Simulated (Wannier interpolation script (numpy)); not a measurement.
# Spin Hall conductivity of ZrTi

ZrTi in the hexagonal space group P6̄m2, a = 3.109 Å and c = 4.920 Å. Bands with spin–orbit coupling from PBE in Quantum ESPRESSO were turned into Wannier functions on 5 × 5 × 3 k-points and interpolated to 90 × 90 × 54 for the sum, with Fermi occupations at 300 K. The component σ^z_xy gives the flow along x of spin along z when the field points along y; the unit is (ħ/e) S/cm, and numbers given in ħ/2e are twice as large. Here x lies along a and z along c.

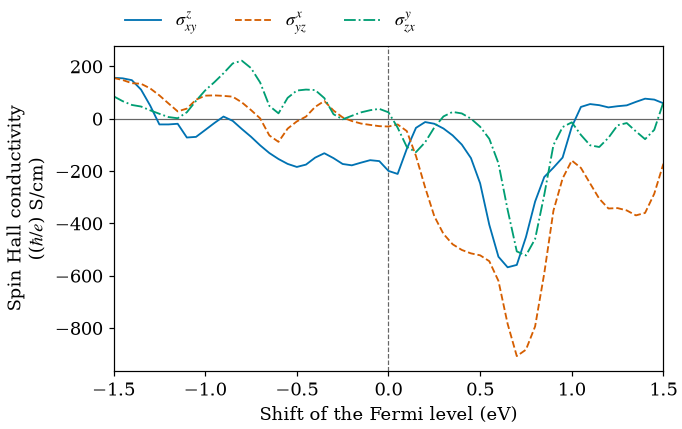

The component σ^z_xy of the neutral crystal, at zero shift, is −200 (ħ/e) S/cm. A shift by up to 0.1 eV either way takes it anywhere between −211 and −116 (ħ/e) S/cm. σ^z_xy lies farthest from zero at +0.65 eV, with −568 (ħ/e) S/cm. The unnamed code, with its own potentials, gives −177 (ħ/e) S/cm for the same cell (σ^z_xy), so the digits say more than the method can. Small kinks in the curve can come from the finite mesh. The other components shown are σ^x_yz = −30 and σ^y_zx = 24 (ħ/e) S/cm at the Fermi level, so the response depends on how spin and current lie to the crystal axes. The horizontal axis shifts the Fermi level through fixed bands, a rough stand-in for doping or alloying. What impurities add to the effect isn't part of this sum. The structure is taken as given: this run doesn't tell whether it is the form that the compound takes at room conditions.

Unless a measurement is named, the values are calculated.

Wall times in the study that this comes from, which may hold more runs than are used here (PBE, spin-orbit, ZrTi, 2 atoms, cutoff 966 eV), on shared hosts:

| program | run | k-mesh | hardware | wall time |
| --- | --- | --- | --- | --- |
| Quantum ESPRESSO's pw.x | SCF | 8×8×4 | 4 MPI ranks of Arm Neoverse V1 | 36 s |
| Quantum ESPRESSO's pw.x | states at fixed density | 5×5×3 | 4 MPI ranks of Arm Neoverse V1 | 2.2 min |
| Wannier interpolation script | sums over meshes up to 90×90×54 | 5×5×3 | 4 threads of Arm Neoverse V1 | 76 s |

Each time is that of one step. Some steps read the files of earlier runs, which need not all be listed here.
